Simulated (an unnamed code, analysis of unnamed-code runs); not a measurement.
# P_B in BP (F-43m), charge +2, part 2 of 2

Aim: the structure, spin and electronic states of P_B in BP (F-43m) with charge +2. The model is a cell of 64 host atoms with 1 B taken out and 1 P put in.

unnamed code; plane-wave PAW DFT, LDA; relaxation and single points of a defect supercell at fixed charge in a uniform background.

So far: The structure; Relaxation, LDA.

## (2) Relaxation, LDA (continued)

Level of this step: plane-wave PAW DFT, LDA; relaxation of all atoms of a defect supercell at fixed charge in a uniform background (unnamed code).

Relaxation path:

```
step  energy less that of the first step (eV)  largest force component (eV/Å)
   1                                   0.0000                          3.7212
   2                                  -2.9353                          1.2085
   3                                  -3.3823                          0.4087
   4                                  -3.4660                          0.1812
   5                                  -3.4906                          0.0920
   6                                  -3.4964                          0.0262
   7                                  -3.4968                          0.0067
```

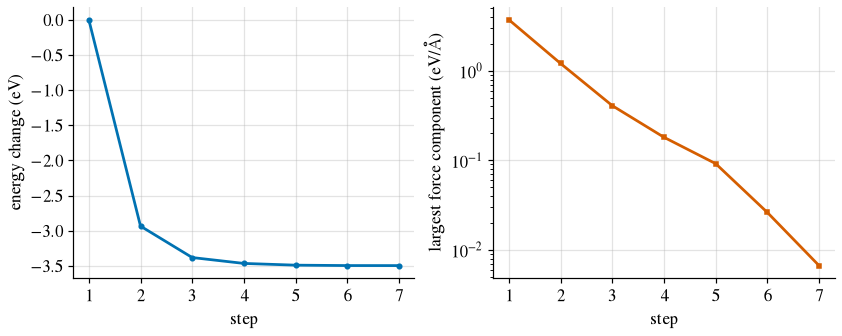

Energy and largest force along the relaxation.

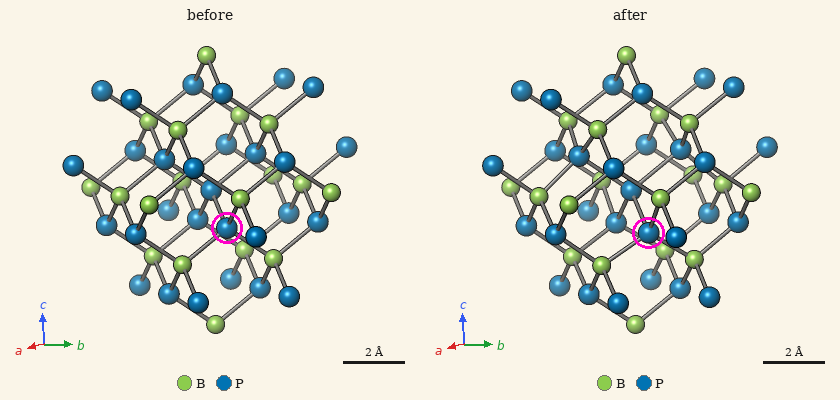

Before and after: the atoms that start within 5 Å of the centre. P53, which moves most, is ringed if it is among them.

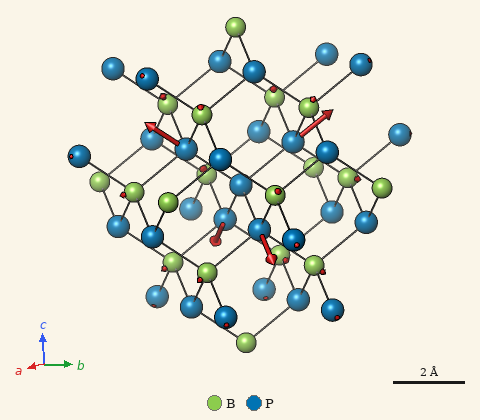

Displacements in the relaxation from the typed sites near the centre, exaggerated, the mean shift taken out; the longest in the cell stands for 0.24 Å.

The atoms that moved most (Å, from the sites as typed, ahead of the random displacement, the mean shift of all atoms taken out):

```
atom      dx      dy      dz  length
 P53   0.138  -0.138  -0.138   0.238
 P31  -0.129   0.129  -0.133   0.225
  P8  -0.129  -0.133   0.129   0.225
 P46   0.133   0.129   0.129   0.225
 B27  -0.027   0.027   0.018   0.043
 B42  -0.017   0.027   0.027   0.043
 B12  -0.027   0.017   0.027   0.043
 B28  -0.028  -0.007  -0.021   0.036
```

The largest force component ends at 0.0067 eV/Å, within the tolerance of 0.01 eV/Å. The energy fell by 3.50 eV, counted from the randomly displaced start.

Neighbours of P57 at the end:

```
atom  distance (Å)
 P46         2.170
  P8         2.170
 P31         2.171
 P53         2.180
 B60         3.203
 B51         3.203
 B50         3.204
 B44         3.210
 B58         3.210
 B34         3.210
 B19         3.210
 B59         3.210
 B28         3.210
 B12         3.216
 B27         3.216
 B42         3.216
```

## (3) Levels and charges at this geometry

The relaxed structure is kept and the sampling changed to a 2×2×2 shifted mesh. This run also reports how far each state near the gap is spread, and the spin density at the nuclei.

The sampling is now a 2×2×2 shifted mesh.

File qp2_M2.point/input.yaml:

```yaml
crystal:
  checkpoint: "../qp2_M2.relax_smeared.run"
  host: checkpoint
total_charge: 2
basis:
  ecutwfc: 420
  xc_grid: 2
hamiltonian:
  xc: lda
kpoints:
  mp_grid: { grid: [2, 2, 2], shift: [0.5, 0.5, 0.5] }
magnetization:
  spin_polarized: true
  initial_magnetization: 2
  spin_locking: { lock_magnetization: hard }
scf:
  occupations: { method: fermi_dirac, width: 0.01 }
  max_iter: 80
output:
  forces: true
  eigenvalues: true
  charged_corrections:
    epsilon: 9.3
    static_epsilon: 9.45
    defect_position: [0.5, 0.5, 0.5]
  eigenstates: { localisation: true }
  populations: true
  efg: {}
  band_densities: [{ bands: [v1, v1] }, { bands: [c1, c1] }]
  write_density: true
  write_potential: true
  volumetric_format: npy
checkpoint:
  write: "../qp2_M2.point.run"
  compress: false
  write_wavefunctions: false
  write_every: 100000
```

Launch:

```
dft run input.yaml --threads 4 --pin off --max-ram 7536MiB --backend cpu --events-out ev --progress --plain --runs-dir out
```

Numbers of over 12 decimals in the logs are rounded to 6 here.

What it wrote:

```text
[...]
crystal.checkpoint: the structure is that of <dir>, a `relax` run, at its step 7: its result, under lda at a charge of 2 e; 64 atoms read, 0 with a starting moment; no density is read with it (checkpoint.read); crystal.structure_sha256 for this input is
[...]
Crystal: 64 atoms, lattice volume = 724.303 Å³
Basis set: ecut = 420 eV, 14147 PW (Γ), exchange–correlation on 128×128×128 points (8 copies of the dense FFT grid, shifted against one another)
Bands: 193, of which v1, the nominal top of the filled ones, is band 128 counted from 1 (127 counted from 0)
Symmetry: 1 space group operations
[...]
k-points: 4 of 8 (time reversal used)
[...]
Starting moments: Σ|m| = 2 μB on 64 of 64 sites
[...]
SCF iter   1: F=—  HF=-28672.298063 eV  |F-HF|=—  |Δ(HF+E_count)|=         —  Δρ=4.79e-2 (↑4.79e-2 ↓4.77e-2)  dr2=7.60e1  dr2_m=6.68e-3  M=2.000 μB ∫|m|=2.000 μB  β_m=0.30  ethr=3.10e-3  ⟨swp⟩=6.2  Hψ=7246  notcnv=0  defer=314
[...]
SCF iter   9: F=-28645.055013 eV  HF=-28645.055013 eV  |F-HF|=1.21e-9  |Δ(HF+E_count)|=   2.18e-8  Δρ=4.20e-7 (↑4.07e-7 ↓4.20e-7)  dr2=5.49e-9  dr2_m=2.26e-11  M=2.000 μB ∫|m|=2.000 μB  ethr=3.91e-11  ⟨swp⟩=24.0  Hψ=15419  notcnv=0
SCF 1 converged in 9 iterations: F = -28645.055013 eV  dr2 = 5.49e-9
[...]
SCF converged after 9 iterations
Stability checked in part: among states of this total moment the steps that led to this state did not find it unstable. No probe was made; neither looks for a lower state of another moment (fixed_total_moment; see scf.lower_state_search)
Magnetization: 2.0000 μB (129.0000 up, 127.0000 down)
Absolute magnetization: 2.0002 μB (∫|ρ↑−ρ↓|, with the PAW one-centre terms)
[...]
Per-site moments (μB) at R_I (Å): [(0.016939, 0.800487), (0.012696, 0.798176), (0.012702, 0.798152), [... 61 left out ...]
Free energy (F): -28645.055013 eV
[...]
Internal energy: -28645.049106 eV  (E = F + TS)
E sigma→0 (E₀):  -28645.052060 eV
Entropy (-TS):   -0.005907 eV (-0.092 meV/atom)
Fermi energy:    9.919919 (↑ 10.898879, ↓ 9.134895) eV
[...]
--- Forces (eV/Å), atoms counted from 1 ---
  atom   1  B      0.09147697    -0.09216664    -0.09066352
  atom   2  B      0.08078697    -0.09950708    -0.07065278
  [... 5 atoms left out ...]
  atom   8  P      0.03714937     0.17591689    -0.03401964
  [... 22 atoms left out ...]
  atom  31  P      0.03727988    -0.03709675     0.17567066
  [... 10 atoms left out ...]
  atom  42  B      0.04743642    -0.03686508    -0.03744448
  [... 1 atom left out ...]
  atom  44  B      0.10793702    -0.12688309    -0.05245779
  [... 1 atom left out ...]
  atom  46  P     -0.17452060    -0.03844997    -0.03470498
  [... 6 atoms left out ...]
  atom  53  P     -0.15294455     0.15475343     0.15431531
  [... 3 atoms left out ...]
  atom  57  P      0.03567593    -0.03654193    -0.03943783
  atom  58  B      0.12875081    -0.05350654    -0.10735273
  atom  59  B      0.10742881    -0.05353164    -0.13099664
  atom  60  B      0.09930334    -0.03941293    -0.10024142
  [... 4 atoms left out ...]
  max |Σ_I F_I| component: 3.45e-6 eV/Å
--- PAW observables at the nuclei: V_zz in 10²¹ V/m², potentials from the cell's mean, atoms counted from 1 ---
  [... 14 lines on atoms farther from the defect left out ...]
  atom   8  P  V_zz =    +8.264231   η = 0.0796   by run symmetry: allowed
            electrostatic potential = -1495.887783 V   contact ρ = 15877.302145 e/Å³   contact ρ_s (e/Å³): all electrons +0.279137, valence +0.277451
  [... 44 lines on atoms farther from the defect left out ...]
  atom  31  P  V_zz =    +8.267468   η = 0.0795   by run symmetry: allowed
[...]
atom  42  B  V_zz =    +0.351091   η = 0.0206   by run symmetry: allowed
[...]
atom  44  B  V_zz =    +0.232248   η = 0.6003   by run symmetry: allowed
[...]
atom  46  P  V_zz =    +8.263702   η = 0.0789   by run symmetry: allowed
[...]
atom  53  P  V_zz =    +8.680946   η = 0.0008   by run symmetry: allowed
[...]
atom  57  P  V_zz =    +0.213390   η = 0.0267   by run symmetry: allowed
[...]
atom  58  B  V_zz =    +0.231452   η = 0.5999   by run symmetry: allowed
[...]
atom  59  B  V_zz =    +0.231593   η = 0.6035   by run symmetry: allowed
[...]
atom  60  B  V_zz =    +0.224367   η = 0.6334   by run symmetry: allowed
[...]
--- Charged-cell corrections in eV (Makov–Payne, q = +2.000 e, ε = 9.300 of the electrons, 9.450 with the ions) ---
[...]
E_corr1          = +0.978356  (monopole, q²α_M/2εL)
  F Makov-Payne    = n/a  (the rows are of the electrons' constant alone; dft place-levels tells what screens the charge)
[...]
--- Band table (eV; the first three rows and the last of 8) ---
[...]
[... further k-points left out ...]
--- Löwdin populations: 64 sites ---
  site symbol       q [e]    m [muB]
     0      B      3.6880     0.0335
     1      B      3.6850     0.0241
  [... 5 atoms left out ...]
     7      P      4.2585     0.0689
  [... 22 atoms left out ...]
    30      P      4.2585     0.0690
  [... 10 atoms left out ...]
    41      B      3.6999     0.0196
  [... 1 atom left out ...]
    43      B      3.6994     0.0224
  [... 1 atom left out ...]
    45      P      4.2584     0.0690
  [... 6 atoms left out ...]
    52      P      4.2542     0.0669
  [... 3 atoms left out ...]
    56      P      4.7155     0.1429
    57      B      3.6994     0.0224
    58      B      3.6995     0.0224
    59      B      3.6995     0.0223
  [... 4 atoms left out ...]
  spilling = 0.008675 (of n_electrons = 256.000000)
--- Band densities, each state counted as filled ---
  window                                       electrons  max residual (eV)  cut levels
  bands: [v1, v1]                    1.000000 + 1.000000             3.6e-4           2
  bands: [c1, c1]                    1.000000 + 1.000000             2.1e-4           0
```

It took 1.7 min on 4 threads of Arm Neoverse V1, shared host; peak memory 2.9 GiB; 6.6 min of CPU time.

In the SCF lines HF is the Harris–Foulkes energy and dr2 the Hartree energy of the density residual, in eV; the loop may stop once dr2 is under the threshold and the program's other checks hold. Hψ counts applications of the Hamiltonian.

Under LDA at a 2×2×2 shifted mesh the largest force component on this structure is 0.18 eV/Å, so it isn't at rest in these settings.

From eigenstates.tsv, first k-point; energies on the run's zero. The participation number counts the atoms that a state is spread over, of 64; bands count from 0.

```
spin  band  energy (eV)  occupation  participation  largest share on  share
down   121        8.083        1.00           51.3               B49   0.04
down   122        8.095        1.00           48.2               B33   0.03
down   123        8.430        1.00           60.1                B1   0.03
down   124        8.504        1.00           53.1                B1   0.04
down   125        8.525        1.00           55.4               B17   0.03
down   126        9.115        0.88           62.8               B25   0.02
down   127        9.260        0.00           62.8               B49   0.02
down   128       10.787        0.00           34.5               P57   0.08
down   129       11.144        0.00           48.6               P57   0.07
down   130       11.163        0.00           48.2               P57   0.07
down   131       11.534        0.00           44.8                P8   0.07
  up   123        8.398        1.00           59.6                B1   0.03
  up   124        8.459        1.00           53.1                B1   0.04
  up   125        8.480        1.00           55.4               B17   0.03
  up   126        9.083        1.00           62.7               B25   0.02
  up   127        9.209        1.00           62.7               B49   0.02
  up   128       10.705        1.00           33.3               P57   0.08
  up   129       11.105        0.00           46.4               P57   0.07
  up   130       11.124        0.00           46.1               P57   0.08
  up   131       11.478        0.00           41.6                P8   0.08
  up   132       11.535        0.00           48.6               P57   0.06
  up   133       11.553        0.00           48.9               P57   0.06
```

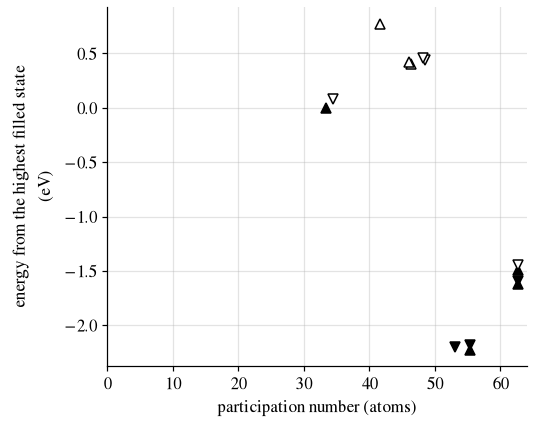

States next to the filling edge at the first k-point: energy against spread. Filled marks are occupied, open marks empty; triangles up and down are the spins.

Löwdin populations of the atoms near the centre, and their excess over far atoms of the same element, which can also hold differences between inequivalent host sites (the log counts sites from 0):

```
atom  distance from the centre (Å)  electrons  excess
 P57                          0.01      4.715   0.520
 P46                          2.16      4.258   0.063
 P31                          2.17      4.258   0.063
  P8                          2.17      4.258   0.063
 P53                          2.19      4.254   0.059
 B59                          3.21      3.699   0.011
 B58                          3.21      3.699   0.011
 B42                          3.21      3.700   0.011
```

The largest moments in the atoms' spheres: P57 0.06, P46 0.03, P31 0.03, P8 0.03, B33 0.03, B17 0.03 μB.

Isotropic hyperfine couplings from the contact spin densities (Fermi contact term with core polarisation, no dipolar part), the largest:

```
atom  isotope  distance from the centre (Å)  contact spin density (e/Å³)  A (MHz)
 P57      31P                          0.01                         4.25    570.7
 P31      31P                          2.17                        0.279     37.5
  P8      31P                          2.17                        0.279     37.5
 P46      31P                          2.16                        0.279     37.5
 P53      31P                          2.19                        0.278     37.4
 B17      11B                          6.35                        0.205     21.8
 B33      11B                          6.35                        0.205     21.8
  B9      11B                          6.35                        0.205     21.8
 B49      11B                          4.49                        0.157     16.6
 B25      11B                          4.49                        0.157     16.6
```

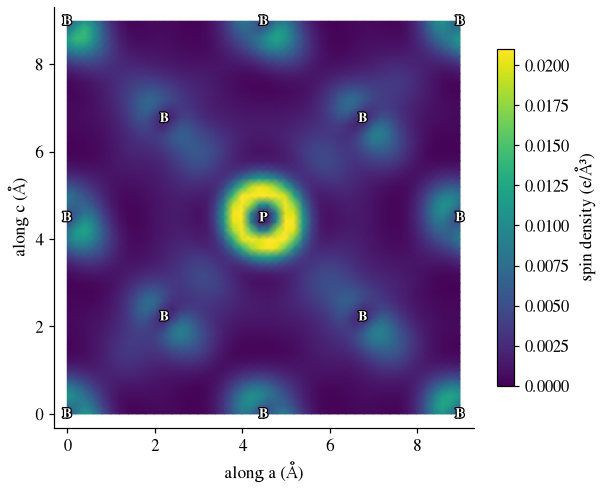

Spin density in the ac plane at fractional y = 0.500, through the centre, with atoms of B and P within 0.45 Å of it.

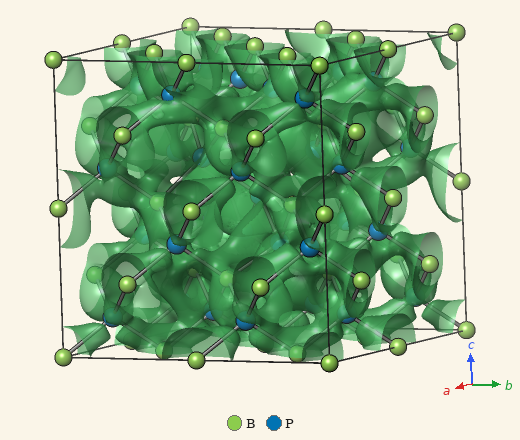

Surface of spin density = 0.0028 e/Å³, which holds about 70 % of the integral of its size. Bonds to atoms that aren't drawn are left out.

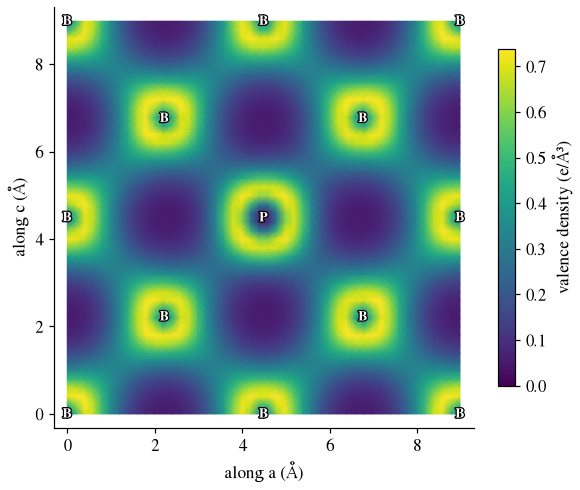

Valence density in the ac plane at fractional y = 0.500, through the centre, with atoms of B and P within 0.45 Å of it. It is the smooth field of the valence electrons, not physical close to the nuclei.

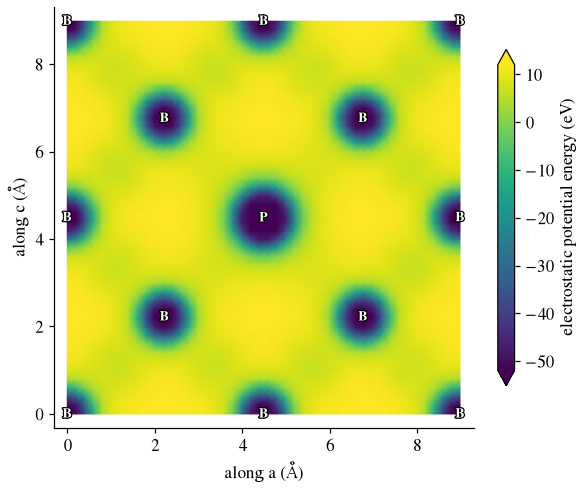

Electrostatic potential energy in the ac plane at fractional y = 0.500, through the centre, with atoms of B and P within 0.45 Å of it. With pseudopotentials it is smooth inside the atoms' cores, unlike the true potential.

From the caveats of place-levels on the LDA run of this state at a 2×2×2 shifted mesh, each cut to its opening words:

- charge +2 (2 μB): it parts from the run at its places by a charge that spreads by about 3.2 Å along one vector (1.6 Å or more is wide), by its potential at epsilon 9.3, taken [...]
- charge +2 (2 μB): the host's ions (past the first shell or, of a walk that freed a part, those that it held) aren't shown at rest: they stand up to 0.042 Å off their sites, 4.73 [...]
- charge +2 (2 μB): its sublattices stand up to 0.0072 Å off the host's, which by the two runs' forces adds about +0.03 eV to its energy against the host's, and moves the band [...]
- charge +2 (2 μB): its moments are held at its close (magnetization.spin_locking), by a field of 0.785 eV a Bohr magneton, and its energy and levels are of the state that this [...]

## (4) Outcome

```json
{"charge": "+2", "total moment": "2.00 μB, locked in the input", "energy over the lowest state of this charge, uncorrected": "1.57 eV", "energy gained in the first finished relaxation of this state as set up": "3.50 eV, from the randomly displaced start", "largest displacement from the ideal sites": "0.24 Å", "neighbours of P57": "P 2.17, P 2.17, P 2.17, P 2.18, B 3.20, B 3.20, B 3.20, B 3.21, B 3.21, B 3.21, B 3.21, B 3.21, B 3.21, B 3.22 Å", "move of P57 off its site": "0.00 Å", "states at the filling edge": "filled in part"}
```

**Reading.** At charge +2 the cell relaxes by 3.50 eV from its start (a figure that depends in part on that start) in its first finished relaxation; after the last one (LDA) atoms stand up to 0.24 Å from the ideal sites. place-levels (LDA) holds charge +2 at 0 μB (lowest) and 2 μB (1.44 eV over the lowest), and puts (+2/+1) at 0.48 eV above the valence top, with a gap of 1.14 eV. Another run of this charge, with another spin or start, lies 1.57 eV lower under LDA at a 2×2×2 shifted mesh, so this is not the ground state. The energy fell by 3.497 eV from the randomly displaced start; against the sites as typed, P53 ends farthest off, by 0.24 Å, once the mean shift is taken out. Under LDA at a 2×2×2 shifted mesh, some levels at the filling edge are filled in part, under a smearing of 0.01 eV. Under LDA the spin or a carrier reads as spread out; as far as it is, those hyperfine couplings shrink as the cell grows and aren't those of a centre alone. Limits: the images are only 9.0 Å apart; LDA makes the gap too small and tends to spread out bound carriers; force components of up to 0.18 eV/Å remain in a run at the final settings.

[Logs are printed without paths, hosts, clocks, repeated set-up lines and the standing remarks that a program may print on its own settings, such as how far it seeks lower states.]

[Hosts, paths, dates, database ids (printed as entryN), source tags and the programs' standing remarks are cut or masked in the printed files.]

[A defect's name tells the site on which it was built; relaxed atoms can leave that site.]

[For some hosts the program warned that the k-mesh of the response run may be too coarse for force constants and the static dielectric constant; such warnings are not shown here.]
